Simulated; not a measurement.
## Tc (P6_3/mmc, 2 atoms in the cell): phonons and vibrational spectra

Task: relax Tc (P6_3/mmc, 2 atoms in the cell), then find its harmonic phonons.

Calculated with an electronic-structure code; DFT PBEsol, scalar-relativistic, plane waves, PAW.

### 1. The structure

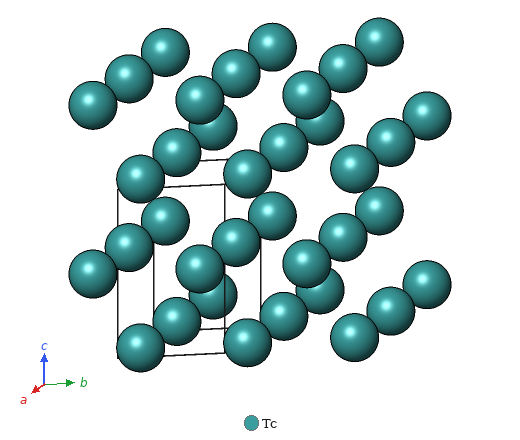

The starting structure, seen slightly off an axis (technetium teal). 3×3×2 cells are drawn.

### 2. Relaxation

The cell and atoms are relaxed, since residual forces and stress would shift the frequencies.

input.yaml

```yaml
crystal:
  lattice:
    - [2.74, 0.0, 0.0]
    - [-1.37, 2.3729096064, 0.0]
    - [0.0, 0.0, 4.398]
  atoms:
    - { symbol: Tc, position: [0.3333333333, 0.6666666667, 0.25] }
    - { symbol: Tc, position: [0.6666666667, 0.3333333333, 0.75] }
kpoints:
  mp_grid: { grid: [21, 21, 12] }
hamiltonian:
  xc: pbesol
scf:
  occupations: { method: gaussian, width: 0.1 }
output:
  forces: true
  stress: true
  eigenvalues: true
relax:
  adjacent_minimum: "off"
  f_tol: 0.005
  max_steps: 80
  cell: { stress_tol: 0.05 }
```

Run with:

```bash
> dft run input.yaml --threads 8 --pin off --max-ram 15360MiB --backend cpu --events-out ev --progress --plain --runs-dir out
```

Numbers of over 12 decimals in the logs are rounded to 6 here.

The program printed:

```text
Engine: dft, aarch64-unknown-linux-gnu
Pseudopotentials: kind: paw
Pseudopotential: Tc, paw, valence charge 15, recommended cutoff 500 eV (normal), Tc.paw
Functional definition: PBEsol
  exchange = pbesol_x
  correlation = pbesol_c
Crystal: 2 atoms, lattice volume = 28.595 Å³
Basis set: ecut = 500 eV, 713 PW (Γ), exchange–correlation on 40×40×72 points (8 copies of the dense FFT grid, shifted against one another)
Bands: 19, of which v1, the nominal top of the filled ones, is band 15 counted from 1 (14 counted from 0)
Symmetry: 24 space group operations
Space group: P63/mmc (ITA 194), of the structure as read, at distance tolerance 3.1e-5 Å
k-points: 336 of 5292
Non-local potential: Tc, projectors of the file, l = 0: 3, l = 1: 3, l = 2: 2, l = 3: 2
PAW form: soft (Blöchl's): semilocal exchange-correlation on the pseudo side does not see the compensation charge
PAW frozen core: Tc, regenerated for the run's functional, and the local potential with it (the file was generated under x = pbe(κ = 0.804, μ = 0.219515), c = pbe(β = 0.066725))
PAW one-centre angular grid: Tc, 590 points (default); XC on 64 Gauss nodes
Initial density: superposition of atomic densities (chi_scale 0.1, normalization cell)
Initial wavefunctions: pseudopotential atomic-orbital guess
Functional: x = pbesol(κ = 0.804, μ = 0.123457), c = pbesol(β = 0.046)
SCF iter   1: F=—  HF=-10675.742868 eV  |F-HF|=—  |Δ(HF+E_count)|=         —  Δρ=6.08e-2  dr2=1.03e0  ethr=3.10e-3  ⟨swp⟩=5.0  Hψ=25271  notcnv=0
preconditioner: auto → none  [metal: Δε(μ)=0.002 eV  Ē_g=5.294 eV  σ=0.100 eV  W_gap=0.01  n_scr=8 (ndim 8)  ℏωp=26.0 eV  f_vac=0.000  D(μ)=1.87/eV (n_scr^D=22)  sad-step TF]
SCF iter   2: F=—  HF=-10675.461400 eV  |F-HF|=—  |Δ(HF+E_count)|=   2.81e-1  Δρ=3.14e-2  dr2=2.70e-1  ethr=3.10e-3  ⟨swp⟩=2.1  Hψ=10587  notcnv=0  defer=32
SCF iter   3: F=—  HF=-10675.366436 eV  |F-HF|=—  |Δ(HF+E_count)|=   9.50e-2  Δρ=2.35e-3  dr2=7.34e-4  ethr=9.00e-4  ⟨swp⟩=3.0  Hψ=12660  notcnv=0  defer=32
SCF iter   4: F=—  HF=-10675.366438 eV  |F-HF|=—  |Δ(HF+E_count)|=   2.06e-6  Δρ=2.30e-4  dr2=1.35e-5  ethr=2.45e-6  ⟨swp⟩=1.9  Hψ=8883  notcnv=0  defer=32
SCF iter   5: F=—  HF=-10675.366432 eV  |F-HF|=—  |Δ(HF+E_count)|=   5.78e-6  Δρ=3.72e-5  dr2=2.43e-7  ethr=4.51e-8  ⟨swp⟩=2.1  Hψ=9263  notcnv=0  defer=32
SCF iter   6: F=-10675.366432 eV  HF=-10675.366432 eV  |F-HF|=3.13e-10  |Δ(HF+E_count)|=   6.61e-8  Δρ=7.17e-6  dr2=7.57e-9  ethr=3.33e-10  ⟨swp⟩=4.6  Hψ=23670  notcnv=0
SCF 1 converged in 6 iterations: F = -10675.366432 eV  dr2 = 7.57e-9
  greatest PAW one-centre occupation: 0.990 electrons in one spin orbital (limit 2), on the Tc atom at site 1 (counted from 0), in its partial waves of l = 0
relax step   1: F+E_penalty+E_count = -10675.36643211 eV  Δ(F+E_penalty+E_count) = +0.000e0 eV  max|allowed force component| = 1.850e-17 eV/Å  Δτ_max = 0.0000 Å  P = -6.514 GPa  Ω = 28.595 Å³  (6 SCF iters, dr2 threshold 1.00e-7 eV, accepted)
Crystal: 2 atoms, lattice volume = 27.126 Å³
Basis set: ecut = 500 eV, 687 PW (Γ), exchange–correlation on 40×40×72 points (8 copies of the dense FFT grid, shifted against one another)
Initial density: handed on by an earlier stage of this run
Initial wavefunctions: those handed on with the density
iter 1 solved again at ethr=4.62e-6 eV; its pass at ethr=3.10e-3 eV (dr2=1.38e-3 eV) is discarded
SCF iter   1: F=—  HF=-10675.349556 eV  |F-HF|=—  |Δ(HF+E_count)|=         —  Δρ=2.50e-3  dr2=1.43e-3  ethr=4.62e-6  ⟨swp⟩=1.0  Hψ=33020  notcnv=0
preconditioner: auto → none  [metal: Δε(μ)=0.017 eV  Ē_g=5.412 eV  σ=0.100 eV  W_gap=0.10  n_scr=8 (ndim 8)  ℏωp=26.7 eV  f_vac=0.000  D(μ)=1.57/eV (n_scr^D=22)]
SCF iter   2: F=—  HF=-10675.349089 eV  |F-HF|=—  |Δ(HF+E_count)|=   4.67e-4  Δρ=8.34e-4  dr2=7.52e-5  ethr=4.62e-6  ⟨swp⟩=3.0  Hψ=11544  notcnv=0
SCF iter   3: F=—  HF=-10675.349081 eV  |F-HF|=—  |Δ(HF+E_count)|=   7.36e-6  Δρ=2.86e-4  dr2=7.49e-6  ethr=2.51e-7  ⟨swp⟩=1.0  Hψ=6384  notcnv=0
iter 4 did not close the SCF: its close was put off for the readings that it lacked (scf_convergence_deferred on its scf_iter line)
SCF iter   4: F=-10675.349081 eV  HF=-10675.349081 eV  |F-HF|=5.61e-9  |Δ(HF+E_count)|=   3.17e-7  Δρ=1.41e-5  dr2=1.97e-8  ethr=2.50e-8  ⟨swp⟩=1.0  Hψ=6388  notcnv=0
iter 5 did not close the SCF: its close was put off for the readings that it lacked (scf_convergence_deferred on its scf_iter line)
SCF iter   5: F=-10675.349081 eV  HF=-10675.349081 eV  |F-HF|=4.09e-10  |Δ(HF+E_count)|=   9.14e-9  Δρ=2.45e-6  dr2=8.86e-10  ethr=6.57e-11  ⟨swp⟩=2.8  Hψ=12129  notcnv=0
SCF iter   6: F=-10675.349081 eV  HF=-10675.349081 eV  |F-HF|=1.82e-12  |Δ(HF+E_count)|=  2.18e-10  Δρ=3.62e-7  dr2=9.79e-12  ethr=2.95e-12  ⟨swp⟩=1.0  Hψ=16437  notcnv=0
SCF 2 converged in 6 iterations: F = -10675.349081 eV  dr2 = 9.79e-12
relax step   2: F+E_penalty+E_count = -10675.34908085 eV  Δ(F+E_penalty+E_count) = +1.735e-2 eV  max|allowed force component| = 1.966e-17 eV/Å  Δτ_max = 0.0000 Å  P = +11.226 GPa  Ω = 27.126 Å³  energy of the carried Pulay correction = +1.704e-4 eV  (6 SCF iters, dr2 threshold 2.00e-7 eV, rejected (line search))
Crystal: 2 atoms, lattice volume = 28.037 Å³
Basis set: ecut = 500 eV, 699 PW (Γ), exchange–correlation on 40×40×72 points (8 copies of the dense FFT grid, shifted against one another)
iter 1 solved again at ethr=1.65e-6 eV; its pass at ethr=3.10e-3 eV (dr2=4.95e-4 eV) is discarded
SCF iter   1: F=—  HF=-10675.379078 eV  |F-HF|=—  |Δ(HF+E_count)|=         —  Δρ=1.52e-3  dr2=5.60e-4  ethr=1.65e-6  ⟨swp⟩=1.1  Hψ=33046  notcnv=0
preconditioner: auto → none  [metal: Δε(μ)=0.003 eV  Ē_g=5.174 eV  σ=0.100 eV  W_gap=0.02  n_scr=8 (ndim 8)  ℏωp=26.2 eV  f_vac=0.000  D(μ)=1.68/eV (n_scr^D=22)]
SCF iter   2: F=—  HF=-10675.378897 eV  |F-HF|=—  |Δ(HF+E_count)|=   1.81e-4  Δρ=5.10e-4  dr2=2.99e-5  ethr=1.65e-6  ⟨swp⟩=3.0  Hψ=11633  notcnv=0
SCF iter   3: F=—  HF=-10675.378894 eV  |F-HF|=—  |Δ(HF+E_count)|=   2.95e-6  Δρ=1.75e-4  dr2=3.04e-6  ethr=9.96e-8  ⟨swp⟩=1.0  Hψ=6384  notcnv=0
SCF iter   4: F=—  HF=-10675.378894 eV  |F-HF|=—  |Δ(HF+E_count)|=   8.30e-8  Δρ=7.04e-6  dr2=4.61e-9  ethr=1.01e-8  ⟨swp⟩=1.0  Hψ=6398  notcnv=0
SCF iter   5: F=—  HF=-10675.378894 eV  |F-HF|=—  |Δ(HF+E_count)|=   4.51e-9  Δρ=1.28e-6  dr2=2.60e-10  ethr=1.54e-11  ⟨swp⟩=2.4  Hψ=11497  notcnv=0
SCF iter   6: F=-10675.378894 eV  HF=-10675.378894 eV  |F-HF|=0.00e0  |Δ(HF+E_count)|=  8.91e-11  Δρ=2.51e-7  dr2=5.70e-12  ethr=1.00e-12  ⟨swp⟩=6.0  Hψ=29282  notcnv=0
SCF 3 converged in 6 iterations: F = -10675.378894 eV  dr2 = 5.70e-12
relax step   3: F+E_penalty+E_count = -10675.37889354 eV  Δ(F+E_penalty+E_count) = -1.246e-2 eV  max|allowed force component| = 3.643e-17 eV/Å  Δτ_max = 0.0000 Å  P = -0.359 GPa  Ω = 28.037 Å³  energy of the carried Pulay correction = +6.366e-5 eV  (6 SCF iters, accepted)
[...]
relax step   4: F+E_penalty+E_count = -10675.37894104 eV  Δ(F+E_penalty+E_count) = -4.750e-5 eV  max|allowed force component| = 1.966e-17 eV/Å  Δτ_max = 0.0000 Å  P = +0.019 GPa  Ω = 28.005 Å³  energy of the carried Pulay correction = +6.737e-5 eV  (6 SCF iters, dr2 threshold 2.00e-7 eV, accepted)
Basis set: ecut = 500 eV, 699 PW (Γ), exchange–correlation on 40×40×64 points (8 copies of the dense FFT grid, shifted against one another)
Initial wavefunctions: pseudopotential atomic-orbital guess (no wavefunctions were taken with the density)
iter 1 solved again at ethr=3.21e-9 eV; its pass at ethr=3.10e-3 eV (dr2=9.64e-7 eV) is discarded
SCF iter   1: F=—  HF=-10675.378894 eV  |F-HF|=—  |Δ(HF+E_count)|=         —  Δρ=2.54e-5  dr2=1.41e-8  ethr=3.21e-9  ⟨swp⟩=4.0  Hψ=47013  notcnv=0
SCF iter   2: F=—  HF=-10675.378894 eV  |F-HF|=—  |Δ(HF+E_count)|=   3.59e-7  Δρ=1.24e-5  dr2=3.04e-9  ethr=4.70e-11  ⟨swp⟩=2.7  Hψ=11286  notcnv=0
SCF iter   3: F=—  HF=-10675.378894 eV  |F-HF|=—  |Δ(HF+E_count)|=   3.39e-9  Δρ=1.19e-6  dr2=1.57e-10  ethr=1.01e-11  ⟨swp⟩=2.2  Hψ=8522  notcnv=0
iter 4 did not close the SCF: its close was put off for the readings that it lacked (scf_convergence_deferred on its scf_iter line)
SCF iter   4: F=-10675.378894 eV  HF=-10675.378894 eV  |F-HF|=1.82e-12  |Δ(HF+E_count)|=  2.00e-11  Δρ=2.31e-7  dr2=3.73e-12  ethr=1.00e-12  ⟨swp⟩=2.3  Hψ=9721  notcnv=0
iter 5 did not close the SCF: its close was put off for the readings that it lacked (scf_convergence_deferred on its scf_iter line)
SCF iter   5: F=-10675.378894 eV  HF=-10675.378894 eV  |F-HF|=3.64e-12  |Δ(HF+E_count)|=  1.82e-12  Δρ=2.01e-8  dr2=9.15e-14  ethr=1.00e-12  ⟨swp⟩=1.0  Hψ=6384  notcnv=0
iter 6 did not close the SCF: its close was put off for the readings that it lacked (scf_convergence_deferred on its scf_iter line)
SCF iter   6: F=-10675.378894 eV  HF=-10675.378894 eV  |F-HF|=0.00e0  |Δ(HF+E_count)|=  1.82e-12  Δρ=1.40e-9  dr2=2.58e-16  ethr=1.00e-12  ⟨swp⟩=1.0  Hψ=6384  notcnv=0
iter 7 did not close the SCF: its close was put off for the readings that it lacked (scf_convergence_deferred on its scf_iter line)
SCF iter   7: F=-10675.378894 eV  HF=-10675.378894 eV  |F-HF|=0.00e0  |Δ(HF+E_count)|=  1.82e-12  Δρ=9.79e-10  dr2=2.69e-16  ethr=1.00e-12  ⟨swp⟩=1.0  Hψ=6384  notcnv=0
SCF iter   8: F=-10675.378894 eV  HF=-10675.378894 eV  |F-HF|=1.82e-12  |Δ(HF+E_count)|=    0.00e0  Δρ=4.01e-10  dr2=4.50e-17  ethr=1.00e-12  ⟨swp⟩=1.8  Hψ=14971  notcnv=0
SCF 5 converged in 8 iterations: F = -10675.378894 eV  dr2 = 4.50e-17
relax step   5: F+E_penalty+E_count = -10675.37889412 eV  Δ(F+E_penalty+E_count) = +4.692e-5 eV  max|allowed force component| = 2.429e-17 eV/Å  Δτ_max = 0.0000 Å  P = +0.008 GPa  Ω = 28.005 Å³  stress off target by 2.37e-2 GPa  SCF on the basis re-selected at this cell (its energy is not comparable with the rows above)  (8 SCF iters)
basis re-selected at this cell: Δ(F+E_penalty+E_count) = +4.692e-5 eV, ΔP = -0.011 GPa vs the last step (what re-selecting the basis moved, of the pressure what is left beyond the Pulay correction that the steps carried, after the strain that the cell walked since its last selection, with what the two solves' SCF thresholds leave and, on support functions, any second-order correction that the steps lacked; it is no measure of the basis error at this ecutwfc). The dense FFT grid was sized anew with the basis: this SCF ran on 20×20×32 points, the steps before it on 20×20×36, so part of this shift can come from that change (see relax.cell in the input reference). [rest of the remark cut]
SCF converged after 8 iterations
Free energy (F): -10675.378894 eV
Harris-Foulkes:  -10675.378894 eV  (|F-HF|=1.82e-12)
Internal energy: -10675.370528 eV  (E = F + TS)
E sigma→0 (E₀):  -10675.374711 eV
Entropy (-TS):   -0.008366 eV (-4.183 meV/atom)
Fermi energy:    22.793564 eV
--- Per-component energies (eV) ---
  E_band       = -83.713958
  E_kinetic    = 1247.887635
  E_local      = -2330.564251  (includes V_loc(G=0)·N_el)
  E_nonlocal   = 577.329203
  E_hartree    = 627.269090
  E_xc         = -476.411600
  E_vxc        = -588.928008  (∫ρ·V_xc dr)
  E_paw        = -6439.286672  (= ΣΔE_a)
  E_vpaw       = -243.976690  (= ΣTr[D̂ρ^β])
  E_aug_tail   = -0.000026  (compensation charges beyond the density's cutoff)
  E_ewald      = -3882.047596
  E_core_change = 0.453689  (= ΣΔE_core)
  E_smearing   = -0.008366  (= −TS)
  E_closure    = 0.000000  (closes the sum)
  Σ components = -10675.378894   (vs F -10675.378894, Δ=0.00e0)
--- Forces (eV/Å), atoms counted from 1 ---
  atom   1  Tc     0.00000000    -0.00000000     0.00000000
  atom   2  Tc    -0.00000000     0.00000000    -0.00000000
  max |Σ_I F_I| component: 0.00e0 eV/Å
--- Stress (GPa, compression-positive) ---
        0.023667      -0.000000      -0.000000
        0.000000       0.023667      -0.000000
       -0.000000      -0.000000      -0.022792
  P = ⅓ Tr σ = 0.0082 GPa (0.082 kbar)
--- Band table (eV; the first three rows and the last of 336) ---
  k-point 0: bands = [... 11 lower, 21.1861, 21.2879, 21.9403, 21.9403, 22.6498, 22.6498, 24.5342, 25.4266]
  k-point 1: bands = [... 11 lower, 21.1406, 21.2443, 21.8906, 21.8906, 22.7627, 22.7627, 24.2961, 25.4352]
  k-point 2: bands = [... 11 lower, 21.0458, 21.1234, 21.7560, 21.7560, 23.0555, 23.0555, 23.6744, 25.4429]
  k-point 335: bands = [... 11 lower, 19.4134, 20.9842, 20.9842, 22.6963, 22.6963, 25.4978, 25.4978, 32.3647]
--- Relaxed structure (4 steps of the walk, 3 accepted, 1 SCFs on fresh bases) ---
  F+E_penalty+E_count = -10675.37889412 eV   max|allowed force component| = 2.429e-17 eV/Å   (the final SCF, on the basis selected at the relaxed cell)
  cell:  # Å, volume = 28.0047 Å³
    - [2.723905, 0.0, 0.0]
    - [-1.361952, 2.358971, 0.0]
    - [0.0, 0.0, 4.358298]
  atoms:
    - { symbol: Tc, position: [0.333333, 0.666667, 0.25] }
    - { symbol: Tc, position: [0.666667, 0.333333, 0.75] }
```

Run time: 9.5 s. Hardware: 8 threads of Arm Neoverse V1, shared host; peak memory 0.54 GiB.

The steps of the relaxation:

| step | energy less that of the first step (eV) | largest force component (eV/Å) | pressure (GPa) | volume (Å³) |
| --- | --- | --- | --- | --- |
| 1 | 0.0000 | 0.0000 | -6.51 | 28.59 |
| 2 | 0.0174 | 0.0000 | 11.23 | 27.13 |
| 3 | -0.0125 | 0.0000 | -0.36 | 28.04 |
| 4 | -0.0125 | 0.0000 | 0.02 | 28.00 |
| 5* | -0.0125 | 0.0000 | 0.01 | 28.00 |

Relaxation steps marked * repeat the geometry before them on a plane-wave basis chosen anew for their cell, so energy and pressure can jump there. Relaxation step 2 was tried and not accepted.

Forces are held to the 24 operations that the run works with; a distortion that breaks them can't arise in this run.

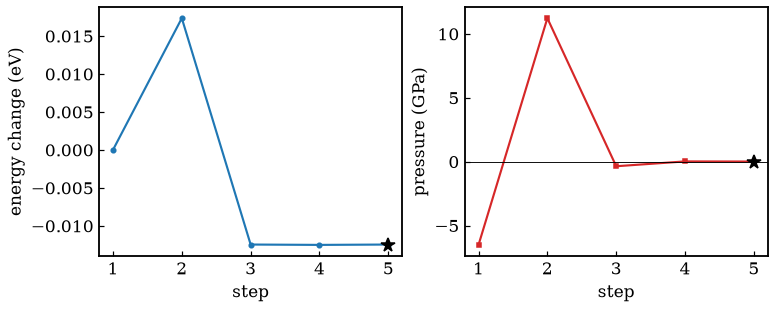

Energy and pressure along the relaxation. Stars mark steps on a basis chosen anew.

| conventional cell, symmetrised | before | after | change |
| --- | --- | --- | --- |
| a (Å) | 2.740 | 2.724 | -0.6 % |
| b (Å) | 2.740 | 2.724 | -0.6 % |
| c (Å) | 4.398 | 4.358 | -0.9 % |
| volume (Å³/atom) | 14.30 | 14.00 | -2.1 % |

Final coordinates:

```
Tc
1.0
     2.72390    0.00000    0.00000
    -1.36195    2.35897    0.00000
     0.00000    0.00000    4.35830
Tc
2
Direct
  0.33333 0.66667 0.25000
  0.66667 0.33333 0.75000
```

This step gave:

```yaml
pressure: 0.008180 GPa
volume_per_atom: 14.00 Å³
gap_on_the_k_mesh: 0 eV
```

In this step the volume went from 14.30 to 14.00 Å³/atom.

### 3. Relaxing to small forces for the phonons

Phonons need a cell at rest on their own settings, so the relaxation is repeated with tight tolerances on forces and stress on the k mesh and occupations of the first response run.

input.yaml, the sections that differ from step 2:

```yaml
crystal:
  lattice:
    - [2.7239045086, 0.0, 0.0]
    - [-1.3619522543, 2.3589705019, 0.0]
    - [0.0, 0.0, 4.3582975612]
  atoms:
    - { symbol: Tc, position: [0.3333333333, 0.6666666667, 0.25] }
    - { symbol: Tc, position: [0.6666666667, 0.3333333333, 0.75] }
scf:
  occupations: { method: methfessel_paxton, width: 0.2 }
relax:
  adjacent_minimum: "off"
  f_tol: 0.001
  max_steps: 60
  cell: { stress_tol: 0.01 }
# kpoints, hamiltonian, output: as in step 2
```

The program printed:

```text
[...]
Crystal: 2 atoms, lattice volume = 28.005 Å³
Basis set: ecut = 500 eV, 699 PW (Γ), exchange–correlation on 40×40×64 points (8 copies of the dense FFT grid, shifted against one another)
Bands: 19, of which v1, the nominal top of the filled ones, is band 15 counted from 1 (14 counted from 0)
Symmetry: 24 space group operations
[...]
k-points: 336 of 5292
[...]
k-point 335: bands = [... 11 lower, 19.4153, 20.9862, 20.9862, 22.6979, 22.6979, 25.5002, 25.5002, 32.3684]
--- Relaxed structure (3 steps of the walk, 3 accepted, 1 SCFs on fresh bases) ---
[...]
cell:  # Å, volume = 28.0025 Å³
    - [2.723630, 0.0, 0.0]
    - [-1.361815, 2.358733, 0.0]
    - [0.0, 0.0, 4.358823]
  atoms:
    - { symbol: Tc, position: [0.333333, 0.666667, 0.25] }
    - { symbol: Tc, position: [0.666667, 0.333333, 0.75] }
[key lines of the parts left out:]
SCF converged after 4 iterations
Free energy (F): -10675.373501 eV
Fermi energy:    22.793721 eV
P = ⅓ Tr σ = -0.0004 GPa (-0.004 kbar)
```

Run time: 6.3 s. Hardware: 8 threads; peak memory 0.53 GiB.

Little changed from the start: no atom moved by 0.005 Å and no cell edge by 0.1 %.

This step gave:

```yaml
pressure: -3.94e-4 GPa
```

The forces vanish by symmetry and the pressure is 0.000 GPa, within the tolerances set. The cell now holds 14.00 Å³/atom.

[end of part 1 of 2]

[Logs are printed without paths, hosts, clocks, repeated set-up lines and the standing remarks that a program may print on its own settings, such as how far it seeks lower states.]

[Hosts, paths, dates, database ids (printed as entryN), source tags and the programs' standing remarks are cut or masked in the printed files.]
